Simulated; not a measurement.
# Run report: TcHO4, single-point calculation

- system: TcHO4 (TcO3(OH))
- method: RKS HSE06-d3bjatm/def2-mTZVP

The geometry comes from this level: PBE0-D4/def2-SVP. Figures and captions count atoms from 1; the log counts them from 0 in places.

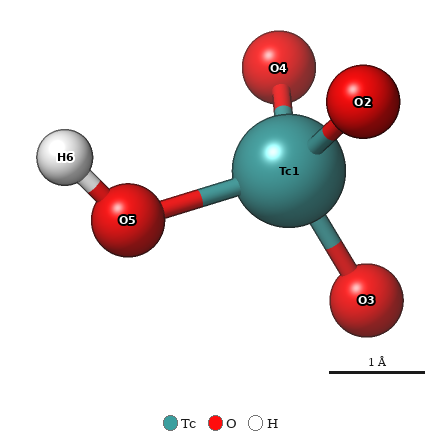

**Figure 1.** The input geometry (ball-and-stick view, seen at a tilt; atoms are numbered from 1 in the order of the input). Sticks mark near contacts.

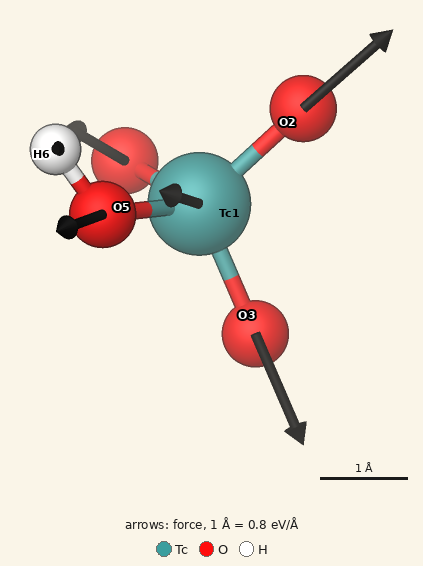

**Figure 2.** Forces on the atoms as black arrows (ball-and-stick view, seen at a tilt; atoms are numbered from 1 in the order of the input). The largest act on O3 (1.14 eV/Å); O2 (1.13 eV/Å); O4 (1.12 eV/Å); O5 (0.78 eV/Å), among others. The geometry is not a stationary point of this energy.

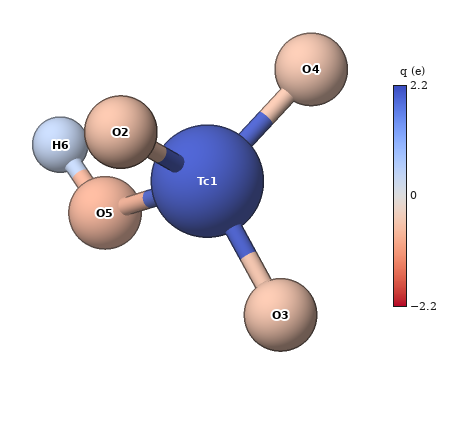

**Figure 3.** Mulliken charges, as the colour of each atom (ball-and-stick view, seen at a tilt; atoms are numbered from 1 in the order of the input; Mulliken charges depend strongly on the basis). By element: Tc +2.05, O −0.87 to −0.56 and H +0.49 e.

The input that produced these results follows, with the program's output.

**The input**
```yaml
crystal:
  periodic: [false, false, false]
  atoms:
    - {symbol: Tc, position_ang: [0.257599, 0.319387, 0.177721]}
    - {symbol: O, position_ang: [-0.017411, 0.117785, 1.805039]}
    - {symbol: O, position_ang: [1.880461, 0.514398, -0.113988]}
    - {symbol: O, position_ang: [-0.595302, 1.646209, -0.348343]}
    - {symbol: O, position_ang: [-0.293945, -1.179814, -0.744642]}
    - {symbol: H, position_ang: [-1.231402, -1.417966, -0.775787]}
basis:
  gaussian: {orbitals: def2-mTZVP}
hamiltonian: {xc: {name: HSE06}, dispersion: d3bjatm, pseudopotentials: {relativity: none}}
scf: {lower_state_search: off}
output: {forces: true}
```

Launched with:
```bash
dft run in.yaml --threads 4 --pin off --events-out ev --progress --plain --max-ram 3916MiB
```

**Output**
```
Functional definition: HSE06
  name "HSE06"
  cite "Heyd, Scuseria & Ernzerhof, J. Chem. Phys. 118, 8207 (2003) doi:10.1063/1.1564060"
  cite "Krukau, Vydrov, Izmaylov & Scuseria, J. Chem. Phys. 125, 224106 (2006) doi:10.1063/1.2404663"
  cite "Heyd & Scuseria, J. Chem. Phys. 120, 7274 (2004) doi:10.1063/1.1668634"
  cite "Ernzerhof & Perdew, J. Chem. Phys. 109, 3313 (1998) doi:10.1063/1.476928"
  cite "Perdew, Burke & Ernzerhof, Phys. Rev. Lett. 77, 3865 (1996) doi:10.1103/PhysRevLett.77.3865"
  parent pbe
  parameter a = 0.25
  parameter omega = 0.11/bohr
  # The whole range is PBE's own exchange, as in plane waves. The composition of these papers is wPBEh.
  exchange = pbe_x - a*pbe_x_sr(omega) + a*exact_x_sr(omega)
  correlation = pbe_c
these checks for a lower state are left out or cut short: stability, starts, cluster_reference, orbital_swaps, neighbouring_geometries, increment
1041 factors; their error is unknown
112 factors; integrals over basis functions are off by at most 4.9e-7 eV
mean field evaluation 1: about -10374.6456 eV, gradient 1.2e2 eV
mean field evaluation 2: about -10185.7215 eV, gradient 3.4e2 eV
mean field evaluation 4: about -10394.7024 eV, gradient 4.6e1 eV
mean field evaluation 8: about -10398.2512 eV, gradient 8.2e-1 eV
mean field evaluation 16: about -10398.2836 eV, gradient 2.1e-4 eV
mean field -10398.28361461 eV, -382.1298746272 hartree, gradient 5.6e-6 eV, S^2 0.000000; 0 other end points of the search recorded, 0 dependent functions left out
the calculation of the forces begins
reference -10398.28367581 eV, -382.1298768761 hartree; 24, 24 occupied and 108, 108 virtual orbitals, 1041 factors
Total energy: -10398.38465794 eV, -382.1335879010 hartree
Atom 0 at     0.257599     0.319387     0.177721 Å, force    -0.319026    -0.394367    -0.226468 eV/Å
Atom 1 at    -0.017411     0.117785     1.805039 Å, force    -0.161995    -0.112291     1.109380 eV/Å
Atom 2 at     1.880461     0.514398    -0.113988 Å, force     1.118556     0.132251    -0.200884 eV/Å
Atom 3 at    -0.595302     1.646209    -0.348343 Å, force    -0.541562     0.924586    -0.335037 eV/Å
Atom 4 at    -0.293945    -1.179814    -0.744642 Å, force    -0.121669    -0.646585    -0.414544 eV/Å
Atom 5 at    -1.231402    -1.417966    -0.775787 Å, force     0.025695     0.096406     0.067553 eV/Å
Dipole moment:    -0.403386    -0.340201    -0.173984 e Å
Checks for a lower state left out: stability, starts, cluster_reference, orbital_swaps, neighbouring_geometries, increment
```

**Key numbers**

| quantity | value |
| --- | --- |
| outcome | converged |
| total energy | −10398.3847 eV |
| mean-field energy | −10398.2837 eV |
| dispersion energy | −0.1010 eV |
| largest force (length of the vector) | 1.144 eV/Å |
| dipole moment | 2.67 D |
| hardware | 4 threads of Arm Neoverse V2, 23 GiB of memory available, shared host |
| wall time | 1.3 s (CPU time 4.5 s) |
| peak memory | 0.35 GiB |
